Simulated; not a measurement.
## Si_S in ZnS (F-43m), charge −2

One charge state (−2) of a substitutional impurity in ZnS (F-43m), run in a cell of 54 host atoms with 1 S taken out and 1 Si put in.

Main program and level: unnamed code; plane-wave PAW DFT, r2SCAN; relaxation and single points of a defect supercell at fixed charge in a uniform background.

### 1. The starting structure

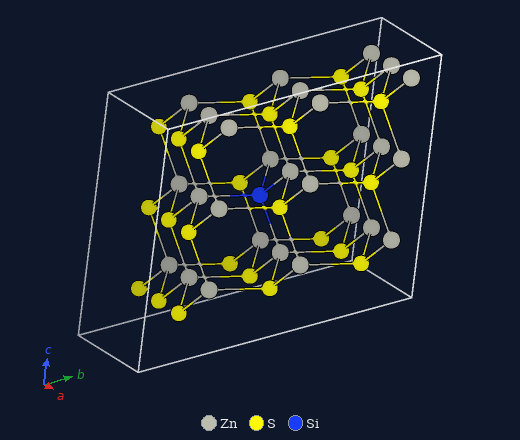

The starting structure, seen slightly off an axis (zinc light grey, sulfur yellow, silicon blue).

The cell holds 54 atoms: 27 Zn, 26 S and 1 Si. Its edges and angles: a = 11.435 Å, b = 11.435 Å, c = 11.435 Å, α = 60.0°, β = 60.0°, γ = 60.0°. It derives from ZnS (space group F-43m). Nearest the centre at fractional (0.250, 0.583, 0.583): Si10 at 0.00 Å, Zn35 at 2.33 Å, Zn17 at 2.33 Å, Zn29 at 2.33 Å, Zn33 at 2.33 Å, S16 at 3.81 Å, S12 at 3.81 Å, S52 at 3.81 Å. The cell carries charge −2.

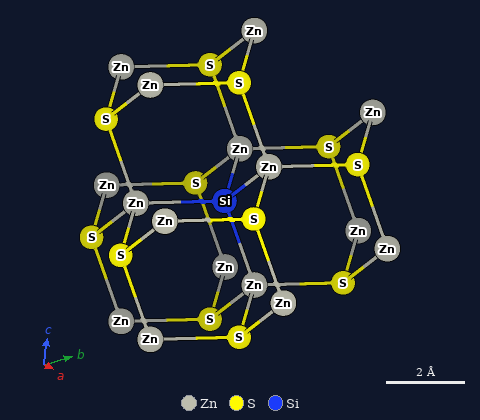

The atoms within 5 Å of the centre.

As a file:

```xyz
54
Lattice="0.0000 8.0855 8.0855 8.0855 0.0000 8.0855 8.0855 8.0855 0.0000" Properties=species:S:1:pos:R:3 pbc="T T T"
Zn    0.0000    0.0000    0.0000
S     4.0427    4.0427    4.0427
Zn    2.6952    2.6952    0.0000
S     6.7379    6.7379    4.0427
Zn    5.3903    5.3903    0.0000
S     9.4331    9.4331    4.0427
Zn    2.6952    0.0000    2.6952
S     6.7379    4.0427    6.7379
Zn    5.3903    2.6952    2.6952
Si    9.4331    6.7379    6.7379
Zn    8.0855    5.3903    2.6952
S    12.1282    9.4331    6.7379
Zn    5.3903    0.0000    5.3903
S     9.4331    4.0427    9.4331
Zn    8.0855    2.6952    5.3903
S    12.1282    6.7379    9.4331
Zn   10.7806    5.3903    5.3903
S    14.8234    9.4331    9.4331
Zn    0.0000    2.6952    2.6952
S     4.0427    6.7379    6.7379
Zn    2.6952    5.3903    2.6952
S     6.7379    9.4331    6.7379
Zn    5.3903    8.0855    2.6952
S     9.4331   12.1282    6.7379
Zn    2.6952    2.6952    5.3903
S     6.7379    6.7379    9.4331
Zn    5.3903    5.3903    5.3903
S     9.4331    9.4331    9.4331
Zn    8.0855    8.0855    5.3903
S    12.1282   12.1282    9.4331
Zn    5.3903    2.6952    8.0855
S     9.4331    6.7379   12.1282
Zn    8.0855    5.3903    8.0855
S    12.1282    9.4331   12.1282
Zn   10.7806    8.0855    8.0855
S    14.8234   12.1282   12.1282
Zn    0.0000    5.3903    5.3903
S     4.0427    9.4331    9.4331
Zn    2.6952    8.0855    5.3903
S     6.7379   12.1282    9.4331
Zn    5.3903   10.7806    5.3903
S     9.4331   14.8234    9.4331
Zn    2.6952    5.3903    8.0855
S     6.7379    9.4331   12.1282
Zn    5.3903    8.0855    8.0855
S     9.4331   12.1282   12.1282
Zn    8.0855   10.7806    8.0855
S    12.1282   14.8234   12.1282
Zn    5.3903    5.3903   10.7806
S     9.4331    9.4331   14.8234
Zn    8.0855    8.0855   10.7806
S    12.1282   12.1282   14.8234
Zn   10.7806   10.7806   10.7806
S    14.8234   14.8234   14.8234
```

Known beforehand: the electronic dielectric constant, 6.09, and the static one, 9.21, computed on the host (DFPT, PBEsol, on the r2SCAN cell), and a cell off the functional's own equilibrium shifts the ionic part.

The cell's shortest repeat is 11.4 Å.

### 2. Geometry, r2SCAN

Each atom starts 0.05 Å or so off its site in a random direction: a symmetric start keeps its symmetry, and would miss off-centre moves and Jahn–Teller distortions. Forces are taken at one point at (¼, ¼, ¼). The cell holds 2 electrons more than the neutral one, with a uniform background that keeps it neutral on the whole.

The input, qm2.relax/input.yaml:

```yaml
crystal:
  lattice:
    - [0.0, 2.69516123, 2.69516123]
    - [2.69516123, 0.0, 2.69516123]
    - [2.69516123, 2.69516123, 0.0]
  atoms:
    - { symbol: Zn, position: [0.0, 0.0, 0.0] }
    - { symbol: S, position: [0.75, 0.75, 0.75] }
  supercell: [3, 3, 3]
  defects: [{ substitution: { at: 9, symbol: Si } }]
total_charge: -2
basis:
  ecutwfc: 500
  xc_grid: 2
hamiltonian:
  xc: r2scan
  pseudopotentials: { kind: paw, paw: { folder: soft_1 } }
kpoints:
  mp_grid: { grid: [1, 1, 1], shift: [0.25, 0.25, 0.25] }
scf:
  occupations: { method: fixed }
  max_iter: 100
output:
  forces: true
  charged_corrections: { epsilon: 6.09, static_epsilon: 9.21 }
relax:
  f_tol: 0.02
  max_steps: 80
  random_displacement: { amplitude: 0.05, seed: 9274 }
checkpoint:
  write: "../qm2.relax.run"
  compress: false
  write_wavefunctions: true
  write_every: 100000
```

Launch:

```bash
$ dft run input.yaml --threads 4 --pin off --max-ram 15073MiB --backend cpu --events-out ev --progress --plain --runs-dir out
```

Numbers of over 12 decimals in the logs are rounded to 6 here.

The log of the run:

```text
[... repeated set-up lines and file paths are left out, and long positions are rounded to six places ...]
Engine: dft, aarch64-unknown-linux-gnu
Pseudopotentials: kind: paw
Pseudopotential: Zn, paw, valence charge 12, recommended cutoff 500 eV (meta_gga), soft_1/Zn.paw
Pseudopotential: S, paw, valence charge 6, recommended cutoff 500 eV (meta_gga), soft_1/S.paw
Pseudopotential: Si, paw, valence charge 4, recommended cutoff 500 eV (meta_gga), soft_1/Si.paw
Functional definition: r2SCAN
  parameter k0 = 0.174
  parameter k1 = 0.065
  parameter a1 = 4.9479
  exchange = r2scan_x(k0 = k0, k1 = k1, a1 = a1)
  correlation = r2scan_c
Crystal: 54 atoms, lattice volume = 1057.178 Å³
Basis set: ecut = 500 eV, 26813 PW (Γ), exchange–correlation on 180×180×180 points (8 copies of the dense FFT grid, shifted against one another)
Bands: 297, of which v1, the nominal top of the filled ones, is band 243 counted from 1 (242 counted from 0)
Symmetry: 1 space group operations
k-points: 1
Non-local potential: Zn, projectors of the file, l = 0: 2, l = 1: 2, l = 2: 3, l = 3: 1
Non-local potential: S, projectors of the file, l = 0: 2, l = 1: 2, l = 2: 1
Non-local potential: Si, projectors of the file, l = 0: 2, l = 1: 2, l = 2: 1
PAW form: soft (Blöchl's): semilocal exchange-correlation on the pseudo side does not see the compensation charge
PAW frozen core: Zn, regenerated for the run's functional (the file was generated under x = pbe(κ = 0.804, μ = 0.219515), c = pbe(β = 0.066725))
PAW frozen core: S, regenerated for the run's functional (the file was generated under x = pbe(κ = 0.804, μ = 0.219515), c = pbe(β = 0.066725))
PAW frozen core: Si, regenerated for the run's functional (the file was generated under x = pbe(κ = 0.804, μ = 0.219515), c = pbe(β = 0.066725))
PAW one-centre angular grid: Zn, 590 points (default); XC on 160 Gauss nodes
PAW one-centre angular grid: S, 302 points (default); XC on 160 Gauss nodes
PAW one-centre angular grid: Si, 302 points (default); XC on 160 Gauss nodes
Initial density: superposition of atomic densities (chi_scale 0.1, normalization cell, long waves kept (reshape's long-wave potential 0.19 eV rms))
Initial wavefunctions: pseudopotential atomic-orbital guess
Functional: x = r2scan, c = r2scan; τ floored in thin density (d = 2e-4 eV/Å³)
SCF iter   1: F=—  HF=-114017.584019 eV  |F-HF|=—  |Δ(HF+E_count)|=         —  Δρ=4.02e-2  dr2=2.59e1  dr2_τ=4.86e-1  ethr=3.10e-3  ⟨swp⟩=5.0  Hψ=1087  notcnv=0  defer=50
preconditioner: auto → Resta (q_TF=auto, 2.397 Å⁻¹)  ε∞=5.7  [insulator: Δε(μ)=3.158 eV  Ē_g=11.567 eV  n_scr=258 (ndim 8)  ℏωp=25.2 eV  f_vac=0.000  ε∞_Penn≈5.7]
SCF iter   2: F=—  HF=-114014.893444 eV  |F-HF|=—  |Δ(HF+E_count)|=    2.69e0  Δρ=2.05e-2  dr2=8.40e0  dr2_τ=3.11e-2  ethr=3.10e-3  ⟨swp⟩=3.0  Hψ=550  notcnv=0  defer=50
SCF iter   3: F=—  HF=-114014.408499 eV  |F-HF|=—  |Δ(HF+E_count)|=   4.85e-1  Δρ=1.50e-2  dr2=1.40e0  dr2_τ=1.68e-2  ethr=1.73e-3  ⟨swp⟩=2.0  Hψ=490  notcnv=0  defer=52
SCF iter   4: F=—  HF=-114013.771434 eV  |F-HF|=—  |Δ(HF+E_count)|=   6.37e-1  Δρ=3.66e-3  dr2=1.63e-1  dr2_τ=1.61e-3  ethr=2.88e-4  ⟨swp⟩=3.0  Hψ=548  notcnv=0  defer=52
SCF iter   5: F=—  HF=-114013.778299 eV  |F-HF|=—  |Δ(HF+E_count)|=   6.87e-3  Δρ=9.93e-4  dr2=2.18e-2  dr2_τ=5.71e-4  ethr=3.35e-5  ⟨swp⟩=3.0  Hψ=371  notcnv=0  defer=52
SCF iter   6: F=—  HF=-114013.778098 eV  |F-HF|=—  |Δ(HF+E_count)|=   2.02e-4  Δρ=7.69e-4  dr2=4.36e-3  dr2_τ=4.43e-5  ethr=4.49e-6  ⟨swp⟩=3.0  Hψ=477  notcnv=0  defer=52
SCF iter   7: F=—  HF=-114013.777148 eV  |F-HF|=—  |Δ(HF+E_count)|=   9.50e-4  Δρ=3.70e-4  dr2=8.48e-4  dr2_τ=1.21e-5  ethr=8.97e-7  ⟨swp⟩=2.0  Hψ=543  notcnv=0  defer=52
SCF iter   8: F=—  HF=-114013.777241 eV  |F-HF|=—  |Δ(HF+E_count)|=   9.25e-5  Δρ=1.07e-4  dr2=1.11e-4  dr2_τ=1.70e-6  ethr=1.75e-7  ⟨swp⟩=2.0  Hψ=469  notcnv=0  defer=52
SCF iter   9: F=-114013.777263 eV  HF=-114013.777266 eV  |F-HF|=3.02e-6  |Δ(HF+E_count)|=   2.57e-5  Δρ=2.16e-5  dr2=6.39e-6  dr2_τ=1.20e-7  ethr=2.06e-9  ⟨swp⟩=4.0  Hψ=1365  notcnv=0
SCF 1 converged in 9 iterations: F = -114013.777263 eV  dr2 = 6.39e-6
  greatest PAW one-centre occupation: 0.984 electrons in one spin orbital (limit 2), on the Zn atom at site 50 (counted from 0), in its partial waves of l = 2
relax step   1: F+E_penalty+E_count = -114013.77726319 eV  Δ(F+E_penalty+E_count) = +0.000e0 eV  max|allowed force component| = 1.196e0 eV/Å  Δτ_max = 0.0000 Å  (9 SCF iters, dr2 threshold 1.00e-5 eV, accepted)
[... the SCF cycles and remarks between the steps are left out from here to the last step ...]
relax step   2: F+E_penalty+E_count = -114014.65362960 eV  Δ(F+E_penalty+E_count) = -8.764e-1 eV  max|allowed force component| = 5.075e-1 eV/Å  Δτ_max = 0.0974 Å  (6 SCF iters, dr2 threshold 8.94e-5 eV, accepted)
relax step   3: F+E_penalty+E_count = -114014.86363951 eV  Δ(F+E_penalty+E_count) = -2.100e-1 eV  max|allowed force component| = 1.109e-1 eV/Å  Δτ_max = 0.0973 Å  (6 SCF iters, dr2 threshold 1.61e-5 eV, accepted)
relax step   4: F+E_penalty+E_count = -114014.86687957 eV  Δ(F+E_penalty+E_count) = -3.240e-3 eV  max|allowed force component| = 4.069e-2 eV/Å  Δτ_max = 0.0388 Å  (7 SCF iters, dr2 threshold 7.69e-7 eV, accepted)
SCF iter   1: F=—  HF=-114014.857338 eV  |F-HF|=—  |Δ(HF+E_count)|=         —  Δρ=5.62e-4  dr2=1.81e-3  dr2_τ=1.12e-2  ethr=3.88e-6  ⟨swp⟩=6.0  Hψ=910  notcnv=0  defer=52
SCF iter   2: F=—  HF=-114014.868020 eV  |F-HF|=—  |Δ(HF+E_count)|=   1.07e-2  Δρ=3.32e-4  dr2=6.23e-4  dr2_τ=1.26e-5  ethr=3.72e-7  ⟨swp⟩=3.0  Hψ=574  notcnv=0  defer=52
SCF iter   3: F=—  HF=-114014.868177 eV  |F-HF|=—  |Δ(HF+E_count)|=   1.57e-4  Δρ=1.50e-4  dr2=1.54e-4  dr2_τ=1.86e-6  ethr=1.28e-7  ⟨swp⟩=2.0  Hψ=469  notcnv=0  defer=50
SCF iter   4: F=—  HF=-114014.868257 eV  |F-HF|=—  |Δ(HF+E_count)|=   8.05e-5  Δρ=1.01e-4  dr2=5.62e-5  dr2_τ=5.01e-7  ethr=3.17e-8  ⟨swp⟩=2.0  Hψ=469  notcnv=0  defer=45
SCF iter   5: F=—  HF=-114014.868869 eV  |F-HF|=—  |Δ(HF+E_count)|=   6.11e-4  Δρ=1.75e-5  dr2=4.30e-6  dr2_τ=5.62e-8  ethr=1.16e-8  ⟨swp⟩=2.0  Hψ=469  notcnv=0  defer=45
SCF iter   6: F=—  HF=-114014.868869 eV  |F-HF|=—  |Δ(HF+E_count)|=   6.81e-7  Δρ=4.31e-6  dr2=2.44e-7  dr2_τ=4.54e-9  ethr=8.84e-10  ⟨swp⟩=2.0  Hψ=474  notcnv=0  defer=45
SCF iter   7: F=-114014.868869 eV  HF=-114014.868869 eV  |F-HF|=1.98e-8  |Δ(HF+E_count)|=   6.31e-8  Δρ=2.06e-6  dr2=5.52e-8  dr2_τ=6.06e-10  ethr=2.06e-11  ⟨swp⟩=5.0  Hψ=1188  notcnv=0
SCF 5 converged in 7 iterations: F = -114014.868869 eV  dr2 = 5.52e-8
relax step   5: F+E_penalty+E_count = -114014.86886948 eV  Δ(F+E_penalty+E_count) = -1.990e-3 eV  max|allowed force component| = 7.064e-3 eV/Å  Δτ_max = 0.0171 Å  (7 SCF iters, accepted)
NSCF: frozen V_eff on 1 k-points
the band table was solved once a step of the walk had ended and its energy, with any forces and stress, was formed, with the checks that follow a solve (1298 applications of the Hamiltonian). They found nothing against the state; [...]
iter 1 solved again at ethr=1.14e-11 eV; its pass at ethr=3.10e-3 eV (dr2=5.53e-8 eV) is discarded
SCF iter   1: F=—  HF=-114014.868869 eV  |F-HF|=—  |Δ(HF+E_count)|=         —  Δρ=2.06e-6  dr2=5.53e-8  dr2_τ=6.06e-10  ethr=1.14e-11  ⟨swp⟩=1.0  Hψ=826  notcnv=0
SCF iter   2: F=-114014.868869 eV  HF=-114014.868869 eV  |F-HF|=1.60e-9  |Δ(HF+E_count)|=   4.34e-9  Δρ=1.04e-6  dr2=1.99e-8  dr2_τ=1.59e-10  ethr=1.14e-11  ⟨swp⟩=4.0  Hψ=882  notcnv=0
SCF 6 converged in 2 iterations: F = -114014.868869 eV  dr2 = 1.99e-8
NSCF: frozen V_eff on 1 k-points
the band table was solved once a step of the walk had ended and its energy, with any forces and stress, was formed, with the checks that follow a solve (906 applications of the Hamiltonian). They found nothing against the state; [...]
SCF converged after 2 iterations
Free energy (F): -114014.868869 eV
Harris-Foulkes:  -114014.868869 eV  (|F-HF|=1.60e-9)
Internal energy: -114014.868869 eV  (E = F + TS)
E sigma→0 (E₀):  -114014.868869 eV
Fermi energy:    7.163592 eV
--- Per-component energies (eV) ---
  E_band       = -18.806137
  E_kinetic    = 6778.802553
  E_local      = -61265.864919  (includes V_loc(G=0)·N_el)
  E_nonlocal   = 23233.283811
  E_hartree    = 23443.164546
  E_xc         = -4148.212201
  E_vxc        = -3787.314534  (∫ρ·V_xc dr)
  E_paw        = -68303.893774  (= ΣΔE_a)
  E_vpaw       = -12047.907478  (= ΣTr[D̂ρ^β])
  E_aug_tail   = 0.001885  (compensation charges beyond the density's cutoff)
  E_vtau       = 183.863967  (kinetic-family band-sum trace: ∫τ·v_τ [+ j·A + Jᵃ·Aᵃ] dr)
  E_ewald      = -33744.289748
  E_core_change = -7.861023  (= ΣΔE_core)
  E_smearing   = -0.000000  (= −TS)
  E_closure    = -0.000000  (closes the sum)
  E_deformation_potential = -23.868664  (in the stress; not in F)
  Σ components = -114014.868869   (vs F -114014.868869, Δ=0.00e0)
--- Forces (eV/Å), atoms counted from 1 ---
  atom   1  Zn    -0.00045118     0.00097173     0.00169240
  atom   2  S      0.00479535     0.00378547     0.00456608
  [... 7 atoms left out ...]
  atom  10  Si    -0.00344747    -0.00420238    -0.00215479
  [... 1 atom left out ...]
  atom  12  S      0.00246515    -0.00054447    -0.00094288
  [... 3 atoms left out ...]
  atom  16  S     -0.00059366     0.00023088     0.00011781
  atom  17  Zn    -0.00158953     0.00058191     0.00058686
  [... 10 atoms left out ...]
  atom  28  S     -0.00181923    -0.00455876     0.00040283
  atom  29  Zn     0.00065527    -0.00233848    -0.00162440
  [... 3 atoms left out ...]
  atom  33  Zn    -0.00093671     0.00000563    -0.00498275
  [... 1 atom left out ...]
  atom  35  Zn     0.00261105     0.00092847     0.00707441
  [... 12 atoms left out ...]
  atom  48  S      0.00426799     0.00311211     0.00080755
  [... 3 atoms left out ...]
  atom  52  S     -0.00256064     0.00344731     0.00295122
  [... 2 atoms left out ...]
  max |Σ_I F_I| component: 1.26e-3 eV/Å
--- Charged-cell corrections in eV (Makov–Payne, q = -2.000 e, ε = 9.210) ---
  F (periodic)     = -114014.868869  (uncorrected; the corrections below are reported, never added to it)
  E_corr1          = +0.886569  (monopole, q²α_M/2εL)
  F Makov-Payne    = -114013.982301  (F + E_corr1; no measured alignment; for a localised charge, not one spread in a band: unchecked)
  no potential alignment in this run, which stands beside a crystal: run the host's input off dft write-host-input, and read the two finished runs by dft place-levels (neither reads a slab, a wire or a sheet, whose cell leaves a vacuum)
--- Band table (eV) ---
  k-point 0: bands = ["-8.1368", "-7.7528", "-7.5789", "-7.5618", [... 289 left out ...] "12.7612", "12.8599", "12.8604", "12.9394"]
--- Relaxed structure (5 steps of the walk, 5 accepted, 0 SCFs on fresh bases) ---
  F+E_penalty+E_count = -114014.86886948 eV   max|allowed force component| = 7.064e-3 eV/Å
  atoms:
    - { symbol: Zn, position: [0.000612, -4.925571796966468e-5, -0.000595] }
    - { symbol: S, position: [0.251149, 0.250839, 0.250421] }
    [... 7 atoms left out ...]
    - { symbol: Si, position: [0.248839, 0.582304, 0.581789] }
    [... 1 atom left out ...]
    - { symbol: S, position: [0.250343, 0.583797, 0.918817] }
    [... 3 atoms left out ...]
    - { symbol: S, position: [0.250359, 0.919076, 0.583388] }
    - { symbol: Zn, position: [0.008086, 0.664631, 0.664072] }
    [... 10 atoms left out ...]
    - { symbol: S, position: [0.585658, 0.583801, 0.583386] }
    - { symbol: Zn, position: [0.331222, 0.341555, 0.664055] }
    [... 3 atoms left out ...]
    - { symbol: Zn, position: [0.331188, 0.664763, 0.341031] }
    [... 1 atom left out ...]
    - { symbol: Zn, position: [0.328990, 0.662355, 0.662339] }
    [... 12 atoms left out ...]
    - { symbol: S, position: [0.912740, 0.583838, 0.920889] }
    [... 3 atoms left out ...]
    - { symbol: S, position: [0.912664, 0.921455, 0.583317] }
    [... 2 atoms left out ...]
```

The job ended after 2.9 min (4 threads of Arm Neoverse V1, shared host; peak memory 2.9 GiB).

The steps of the relaxation:

```csv
step,energy less that of the first step (eV),largest force component (eV/Å)
1,0.0000,1.1962
2,-0.8764,0.5075
3,-1.0864,0.1109
4,-1.0896,0.0407
5,-1.0916,0.0071
```

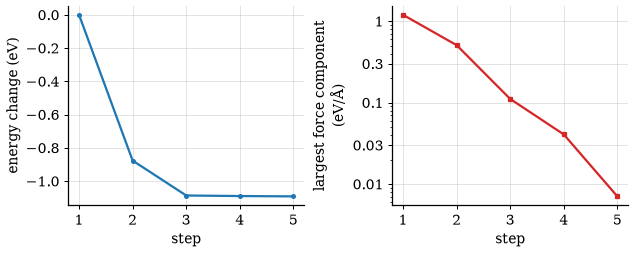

Energy and largest force along the relaxation.

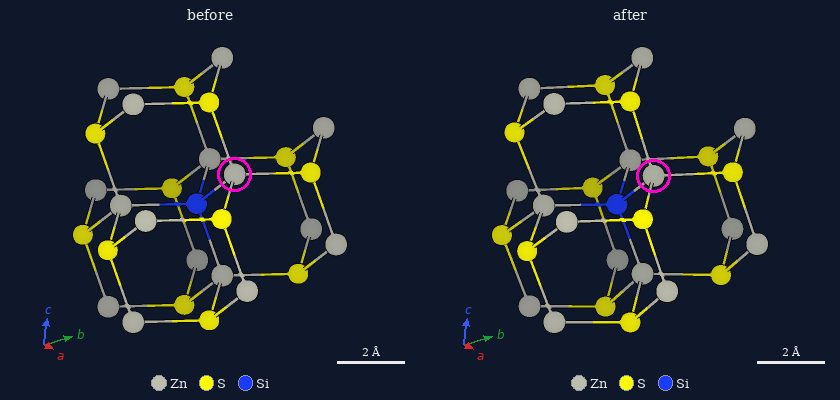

Before and after: the atoms that start within 5 Å of the centre. Zn35, which moves most, is ringed if it is among them.

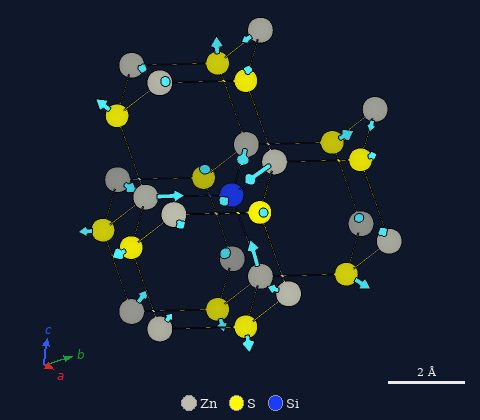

Displacements in the relaxation from the typed sites near the centre, exaggerated, the mean shift taken out; the longest in the cell stands for 0.12 Å.

The atoms that moved most (Å, from the sites as typed, ahead of the random displacement, the mean shift of all atoms taken out):

```csv
atom,dx,dy,dz,length
Zn35,-0.071,-0.070,-0.074,0.124
Zn17,-0.038,0.045,0.045,0.074
Zn33,0.046,0.045,-0.037,0.074
Zn29,0.044,-0.038,0.046,0.074
S14,0.003,-0.033,0.038,0.050
S22,-0.033,0.037,0.003,0.050
S26,-0.033,0.002,0.037,0.050
S52,0.038,-0.032,0.003,0.050
```

The largest force component ends at 0.0071 eV/Å, within the tolerance of 0.02 eV/Å. The energy fell by 1.09 eV, counted from the randomly displaced start.

Neighbours of Si10 at the end:

```csv
atom,distance (Å)
Zn35,2.248
Zn29,2.248
Zn17,2.248
Zn33,2.248
S8,3.815
S4,3.816
S46,3.816
S48,3.861
S6,3.861
S26,3.861
S52,3.861
S22,3.861
S14,3.862
S16,3.869
S28,3.869
S12,3.871
```

(Part 1 of 2 ends here.)

[Logs are printed without paths, hosts, clocks, repeated set-up lines and the standing remarks that a program may print on its own settings, such as how far it seeks lower states.]

[Hosts, paths, dates, database ids (printed as entryN), source tags and the programs' standing remarks are cut or masked in the printed files.]

[A defect's name tells the site on which it was built; relaxed atoms can leave that site.]

[For some hosts the program warned that the k-mesh of the response run may be too coarse for force constants and the static dielectric constant; such warnings are not shown here.]
